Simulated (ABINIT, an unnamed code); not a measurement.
**GeAs (P-1): changed settings of a GW run in ABINIT**

A base run on GeAs (P-1), then changed inputs.

Program: ABINIT 10.8.3. Level of theory: LDA and many-body steps on it, plane waves. Results are calculated unless marked as measured.

## Step 1: Set-up

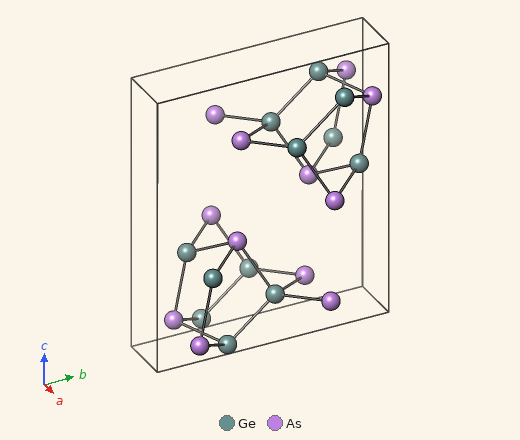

Start, viewed slightly off an axis; germanium teal, arsenic purple. 2×1×1 cells are drawn.

Structure file:

```cif
data_structure
_symmetry_space_group_name_H-M 'P 1'
_symmetry_Int_Tables_number 1
_cell_length_a 3.7876
_cell_length_b 8.4685
_cell_length_c 9.8231
_cell_angle_alpha 75.128
_cell_angle_beta 89.974
_cell_angle_gamma 77.118
_cell_volume 296.32
loop_
_atom_site_label
_atom_site_type_symbol
_atom_site_fract_x
_atom_site_fract_y
_atom_site_fract_z
_atom_site_occupancy
Ge1 Ge 0.26012 0.47968 0.20910 1
Ge2 Ge 0.73988 0.52032 0.79090 1
Ge3 Ge 0.36822 0.26157 0.08083 1
Ge4 Ge 0.63178 0.73843 0.91917 1
Ge5 Ge 0.93181 0.13502 0.40941 1
Ge6 Ge 0.06819 0.86498 0.59059 1
As7 As 0.66232 0.67574 0.17752 1
As8 As 0.33768 0.32426 0.82248 1
As9 As 0.96077 0.07493 0.17438 1
As10 As 0.03923 0.92507 0.82562 1
As11 As 0.34634 0.30657 0.45300 1
As12 As 0.65366 0.69343 0.54700 1
```

The cell and positions are those that the Materials Project relaxed with its own functionals (PBE, PBE+U or r2SCAN), kept fixed.

## Step 2: Screening, 4×1×1 mesh, 201 bands, screening to 98 eV

This step: ABINIT 10.8.3; RPA screening on LDA, plane waves, norm-conserving pseudopotentials.

The RPA dielectric matrix is built and inverted for each q.

The input, run.abi:

```
acell 3*1.0 Angstrom
rprim 
  3.787645495100 0.000000000000 -0.000000000000
  1.887995809900 8.255330225300 -0.000000000000
  0.004395107100 2.585359064700 9.476720367000
ntypat 2
znucl 32 33
natom 12
typat 1 1 1 1 1 1 2 2 2 2 2 2
xred 
  0.260120580000 0.479682530000 0.209101050000
  0.739879420000 0.520317470000 0.790898950000
  0.368224670000 0.261565110000 0.080830180000
  0.631775330000 0.738434890000 0.919169820000
  0.931813580000 0.135015620000 0.409409910000
  0.068186420000 0.864984380000 0.590590090000
  0.662321930000 0.675741020000 0.177518430000
  0.337678070000 0.324258980000 0.822481570000
  0.960767890000 0.074929880000 0.174375210000
  0.039232110000 0.925070120000 0.825624790000
  0.346341840000 0.306570800000 0.453004340000
  0.653658160000 0.693429200000 0.546995660000
pp_dirpath "pseudos"
pseudos "Ge.upf, As.upf"
ecut 56
ngkpt 4 1 1
nshiftk 1
shiftk 0 0 0
kptopt 1
chksymbreak 0
istwfk *1
occopt 1
irdwfk 1
optdriver 3
nband 201
ecuteps 3.6
inclvkb 2
awtr 1
symchi 1
indata_prefix "in"
outdata_prefix "out"
tmpdata_prefix "tmp"
```

Run with:

```
$ OMP_NUM_THREADS=1 mpirun -n 4 abinit run.abi > log
```

The program printed:

```text
.Version 10.8.3 of ABINIT. v10.8.2 released Aug 2026.

 Symmetries : space group P-1 (#  2); Bravais aP (primitive triclinic)
[... echo of the input left out ...]
== DATASET  1 ==================================================================
-   mpi_nproc: 4, omp_nthreads: 1 (-1 if OMP is not activated)

--- !DatasetInfo
iteration_state: {dtset: 1, }
dimensions: {natom: 12, nkpt: 3, mband: 201, nsppol: 1, nspinor: 1, nspden: 1, mpw: 40054, }
cutoff_energies: {ecut:  56.0, pawecutdg:  -1.0, }
electrons: {nelect:   2.70000000E+02, charge:   0.00000000E+00, occopt:   1.00000000E+00, tsmear:   1.00000000E-02, }

 SCREENING: Calculation of the susceptibility and dielectric matrices

 Based on a program developped by R.W. Godby, V. Olevano, G. Onida, and L. Reining.
 Incorporated in ABINIT by V. Olevano, G.-M. Rignanese, and M. Torrent.
.Using double precision arithmetic ; gwpc =  8

[... cell and pseudopotentials left out ...]
--------------------------------------------------------------------------------

 ==== K-mesh for the wavefunctions ====
 Number of points in the irreducible wedge :     3
[... list of points left out ...]
 Together with  2 symmetry operations and time-reversal symmetry
 yields     4 points in the full Brillouin Zone.

 ==== Q-mesh for the screening function ====
 Number of points in the irreducible wedge :     3
[... list of points left out ...]
 Together with  2 symmetry operations and time-reversal symmetry
 yields     4 points in the full Brillouin Zone.

 setmesh: FFT mesh size selected  =    32x   72x   80
          total number of points  =       184320

 vcoul_init : cutoff-mode = AUXILIARY_FUNCTION
 q-points for optical limit:   1
     1)      0.000010    0.000020    0.000030

- screening: taking advantage of time-reversal symmetry
- Maximum band index for partially occupied states nbvw = 135
- Remaining bands to be divided among processors   nbcw = 66
- Number of bands treated by each node ~16

 Number of electrons calculated from density =  270.0000; Expected =  270.0000
 average of density, n =  0.135022
 r_s =    1.2092
 omega_plasma =   35.4453 [eV]

 calculating chi0 at frequencies [eV] :
  1    0.000000E+00    0.000000E+00
  2    0.000000E+00    3.544527E+01

--------------------------------------------------------------------------------
  q-point number  1        q = ( 0.000000, 0.000000, 0.000000) [r.l.u.]
--------------------------------------------------------------------------------
[... chi0 elements left out ...]
 For q-point:  0.000010 0.000020 0.000030
  dielectric constant =  10.3846
  dielectric constant without local fields =  12.9211

  Average fulfillment of the sum rule on Im[epsilon] for q-point    1 :     15.18  [%]
[... wings left out ...]
  q-point number  2        q = ( 0.250000, 0.000000, 0.000000) [r.l.u.]
--------------------------------------------------------------------------------
[... chi0 elements left out ...]
  Average fulfillment of the sum rule on Im[epsilon] for q-point    2 :     16.11  [%]

 [... 1 further q-points ...]
```

It took 7.5 min on 4 MPI ranks of Arm Neoverse V2, shared host; peak memory 8.6 GiB; 30 min of CPU time.

This step gave:

- ε∞ with local fields, on this mesh, along the program's q direction: 10.38
- the same without local fields: 12.92
- plasma frequency: 35.45 eV
- plane waves in the screening matrix: 631

Local fields lower ε∞ by 20 %. On a Γ-centred mesh this coarse the value itself is usually too large, while a short band sum pulls it down.

## Step 3: Base

The self-energy is evaluated for the states that the input lists, and the levels follow from it, in one-shot runs by the linearised quasiparticle equation.

This step: G0W0 on LDA, plane waves, norm-conserving pseudopotentials.

run.abi: that of step 2 with these lines changed.

```diff
@@ -33,8 +33,17 @@
 irdwfk 1
-optdriver 3
+optdriver 4
 nband 201
+gwcalctyp 0
+ecutsigx 56
+symsigma 1
+nkptgw 2
+kptgw 
+  0.2500000000 0.0000000000 0.0000000000
+  0.0000000000 0.0000000000 0.0000000000
+bdgw 
+  134 137
+  134 137
 ecuteps 3.6
-inclvkb 2
-awtr 1
-symchi 1
+irdscr 1
+ppmodel 1
 indata_prefix "in"
```

The program printed:

```text
.Version 10.8.3 of ABINIT. v10.8.2 released Aug 2026.

 Symmetries : space group P-1 (#  2); Bravais aP (primitive triclinic)
[... echo of the input left out ...]
== DATASET  1 ==================================================================
-   mpi_nproc: 4, omp_nthreads: 1 (-1 if OMP is not activated)

--- !DatasetInfo
iteration_state: {dtset: 1, }
dimensions: {natom: 12, nkpt: 3, mband: 201, nsppol: 1, nspinor: 1, nspden: 1, mpw: 40054, }
cutoff_energies: {ecut:  56.0, pawecutdg:  -1.0, }
electrons: {nelect:   2.70000000E+02, charge:   0.00000000E+00, occopt:   1.00000000E+00, tsmear:   1.00000000E-02, }

 SIGMA: Calculation of the GW corrections

 Based on a program developped by R.W. Godby, V. Olevano, G. Onida, and L. Reining.
 Incorporated in ABINIT by V. Olevano, G.-M. Rignanese, and M. Torrent.
.Using double precision arithmetic ; gwpc =  8

[... cell and pseudopotentials left out ...]
--------------------------------------------------------------------------------

 ==== K-mesh for the wavefunctions ====
 Number of points in the irreducible wedge :     3
[... list of points left out ...]
 Together with  2 symmetry operations and time-reversal symmetry
 yields     4 points in the full Brillouin Zone.

 ==== Q-mesh for screening function ====
 Number of points in the irreducible wedge :     3
[... list of points left out ...]
 Together with  2 symmetry operations and time-reversal symmetry
 yields     4 points in the full Brillouin Zone.

 vcoul_init : cutoff-mode = AUXILIARY_FUNCTION
 q-points for optical limit:   1
     1)      0.000010    0.000020    0.000030
 setmesh: FFT mesh size selected  =    50x  108x  125
          total number of points  =       675000

 Number of electrons calculated from density =  270.0000; Expected =  270.0000
 average of density, n =  0.135022
 r_s =    1.2092
 omega_plasma =   35.4453 [eV]

 === KS Band Gaps ===
  >>>> For spin  1
   Minimum direct gap =   1.8136 [eV], located at k-point      :   0.0000  0.0000  0.0000
   Fundamental gap    =   1.7954 [eV], Top of valence bands at :   0.2500  0.0000  0.0000
                                       Bottom of conduction at :   0.0000  0.0000  0.0000
 SIGMA fundamental parameters:
 PLASMON POLE MODEL  1
 number of plane-waves for SigmaX                39945
 number of plane-waves for SigmaC and W            631
 number of plane-waves for wavefunctions         39945
 number of bands                                   201
 number of independent spin polarizations            1
 number of spinorial components                      1
 number of k-points in IBZ                           3
 number of q-points in IBZ                           3
 number of symmetry operations                       2
 number of k-points in BZ                            4
 number of q-points in BZ                            4
 number of frequencies for dSigma/dE                 9
 frequency step for dSigma/dE [eV]                0.25
 number of omega for Sigma on real axis              0
 max omega for Sigma on real axis  [eV]           0.00
 zcut for avoiding poles [eV]                     0.10

 EPSILON^-1 parameters (SCR file):
 dimension of the eps^-1 matrix on file            631
 dimension of the eps^-1 matrix used               631
 number of plane-waves for wavefunctions         39945
 number of bands                                   201
 number of q-points in IBZ                           3
 number of frequencies                               2
 number of real frequencies                          1
 number of imag frequencies                          1

 matrix elements of self-energy operator (all in [eV])

 Perturbative Calculation

--- !SelfEnergy_ee
iteration_state: {dtset: 1, }
kpoint     : [   0.250,    0.000,    0.000, ]
spin       : 1
KS_gap     :    2.409
QP_gap     :    3.155
Delta_QP_KS:    0.746
data: !SigmaeeData |
     Band     E0 <VxcDFT>   SigX SigC(E0)      Z dSigC/dE  Sig(E)    E-E0       E
      134   3.596 -13.207 -14.821   2.414   0.782  -0.279 -12.582   0.625   4.221
      135   4.057 -13.389 -14.746   2.226   0.786  -0.272 -12.706   0.683   4.740
      136   6.466 -12.776  -8.343  -2.639   0.796  -0.256 -11.347   1.429   7.895
      137   6.690 -12.425  -8.109  -2.609   0.796  -0.256 -11.066   1.360   8.049

--- !SelfEnergy_ee
iteration_state: {dtset: 1, }
kpoint     : [   0.000,    0.000,    0.000, ]
spin       : 1
KS_gap     :    1.814
QP_gap     :    2.336
Delta_QP_KS:    0.522
data: !SigmaeeData |
     Band     E0 <VxcDFT>   SigX SigC(E0)      Z dSigC/dE  Sig(E)    E-E0       E
      134   3.892 -13.971 -15.315   2.284   0.790  -0.267 -13.228   0.743   4.635
      135   4.039 -13.995 -15.312   2.275   0.791  -0.264 -13.237   0.757   4.796
      136   5.852 -12.120  -7.993  -2.527   0.800  -0.251 -10.841   1.280   7.132
      137   6.260 -12.373  -8.008  -2.683   0.800  -0.250 -11.027   1.346   7.606

== END DATASET(S) ==============================================================
================================================================================

 -outvars: echo values of variables after computation  --------
           etotal      0.0000000000E+00
            nband         201
             nkpt           3
          spgroup           2
 [... the other variables as echoed above ...]

 Calculation completed.
```

Wall time 39 s (4 MPI ranks); peak memory 6 GiB; 2.6 min of CPU time.

This step gave:

```yaml
g0w0_gap_on_the_points_computed: 2.336 eV
starting_gap_on_the_mesh: 1.795 eV
k_of_the_valence_top: 0, 0, 0
k_of_the_conduction_bottom: 0, 0, 0
z_at_the_valence_top: 0.791
z_at_the_conduction_bottom: 0.8
least_direct_g0w0_gap_on_the_computed_points: 2.336 eV
```

The gap on the mesh goes from 1.80 eV to 2.34 eV, a correction of +0.54 eV.

## Step 4: Exchange cutoff

run.abi: that of step 3 with these lines changed.

```diff
@@ -36,3 +36,3 @@
 gwcalctyp 0
-ecutsigx 56
+ecutsigx 8.4
 symsigma 1
```

The program printed:

```text
.Version 10.8.3 of ABINIT. v10.8.2 released Aug 2026.

 Symmetries : space group P-1 (#  2); Bravais aP (primitive triclinic)
[... echo of the input left out ...]
== DATASET  1 ==================================================================
-   mpi_nproc: 4, omp_nthreads: 1 (-1 if OMP is not activated)

--- !DatasetInfo
iteration_state: {dtset: 1, }
dimensions: {natom: 12, nkpt: 3, mband: 201, nsppol: 1, nspinor: 1, nspden: 1, mpw: 40054, }
cutoff_energies: {ecut:  56.0, pawecutdg:  -1.0, }
electrons: {nelect:   2.70000000E+02, charge:   0.00000000E+00, occopt:   1.00000000E+00, tsmear:   1.00000000E-02, }

 SIGMA: Calculation of the GW corrections

 Based on a program developped by R.W. Godby, V. Olevano, G. Onida, and L. Reining.
 Incorporated in ABINIT by V. Olevano, G.-M. Rignanese, and M. Torrent.
.Using double precision arithmetic ; gwpc =  8

[... cell and pseudopotentials left out ...]
--------------------------------------------------------------------------------

 ==== K-mesh for the wavefunctions ====
 Number of points in the irreducible wedge :     3
[... list of points left out ...]
 Together with  2 symmetry operations and time-reversal symmetry
 yields     4 points in the full Brillouin Zone.

 ==== Q-mesh for screening function ====
 Number of points in the irreducible wedge :     3
[... list of points left out ...]
 Together with  2 symmetry operations and time-reversal symmetry
 yields     4 points in the full Brillouin Zone.

 vcoul_init : cutoff-mode = AUXILIARY_FUNCTION
 q-points for optical limit:   1
     1)      0.000010    0.000020    0.000030
 setmesh: FFT mesh size selected  =    36x   75x   90
          total number of points  =       243000

 Number of electrons calculated from density =  270.0000; Expected =  270.0000
[...]
number of omega for Sigma on real axis              0
 max omega for Sigma on real axis  [eV]           0.00
 zcut for avoiding poles [eV]                     0.10

 EPSILON^-1 parameters (SCR file):
 dimension of the eps^-1 matrix on file            631
 dimension of the eps^-1 matrix used               631
 number of plane-waves for wavefunctions         39945
 number of bands                                   201
 number of q-points in IBZ                           3
 number of frequencies                               2
 number of real frequencies                          1
 number of imag frequencies                          1

 matrix elements of self-energy operator (all in [eV])

 Perturbative Calculation

--- !SelfEnergy_ee
iteration_state: {dtset: 1, }
kpoint     : [   0.250,    0.000,    0.000, ]
spin       : 1
KS_gap     :    2.409
QP_gap     :    3.207
Delta_QP_KS:    0.797
data: !SigmaeeData |
     Band     E0 <VxcDFT>   SigX SigC(E0)      Z dSigC/dE  Sig(E)    E-E0       E
      134   3.596 -13.207 -13.929   2.414   0.782  -0.279 -11.884   1.322   4.918
      135   4.057 -13.389 -13.810   2.226   0.786  -0.272 -11.971   1.418   5.475
      136   6.466 -12.776  -7.354  -2.639   0.796  -0.256 -10.560   2.216   8.682
[...]
--- !SelfEnergy_ee
iteration_state: {dtset: 1, }
kpoint     : [   0.000,    0.000,    0.000, ]
spin       : 1
KS_gap     :    1.814
QP_gap     :    2.248
Delta_QP_KS:    0.434
data: !SigmaeeData |
     Band     E0 <VxcDFT>   SigX SigC(E0)      Z dSigC/dE  Sig(E)    E-E0       E
[...]
136   5.852 -12.120  -7.115  -2.527   0.800  -0.251 -10.139   1.982   7.834
      137   6.260 -12.373  -7.093  -2.683   0.800  -0.250 -10.295   2.078   8.338

== END DATASET(S) ==============================================================
================================================================================

 -outvars: echo values of variables after computation  --------
           etotal      0.0000000000E+00
            nband         201
             nkpt           3
          spgroup           2
 [... the other variables as echoed above ...]

 Calculation completed.
```

Elapsed: 33 s, on 4 MPI ranks; peak memory 5.4 GiB.

Numbers from this step:

| Property | Result |
| --- | --- |
| G0W0 gap on the points computed | 2.248 eV |
| starting gap on the mesh | 1.795 eV |
| k of the valence top | 0, 0, 0 |
| k of the conduction bottom | 0, 0, 0 |
| Z at the valence top | 0.791 |
| Z at the conduction bottom | 0.8 |
| least direct G0W0 gap on the computed points | 2.248 eV |

(Continued in part 2 of 2.)

[Paths, hosts, dates, memory and timing lines, banners, echoed tables and standing remarks are left out of the program output.]

[Logs are printed without paths, hosts, clocks, repeated set-up lines and the standing remarks that a program may print on its own settings, such as how far it seeks lower states.]

[Runs of the session that timed out or met a known fault of the program may be left out.]

[Hosts, paths, dates, database ids (printed as entryN), source tags and the programs' standing remarks are cut or masked in the printed files.]

[G0W0 gaps are taken among the corrected bands and points alone; a level outside them can change the order at an edge.]

[Where the unnamed code stands beside ABINIT at settings called matched, ABINIT's density can come from a denser mesh and the files from another edition; pairs whose starting gaps differed by over 0.03 eV were left out, so agreement reads better than it is.]
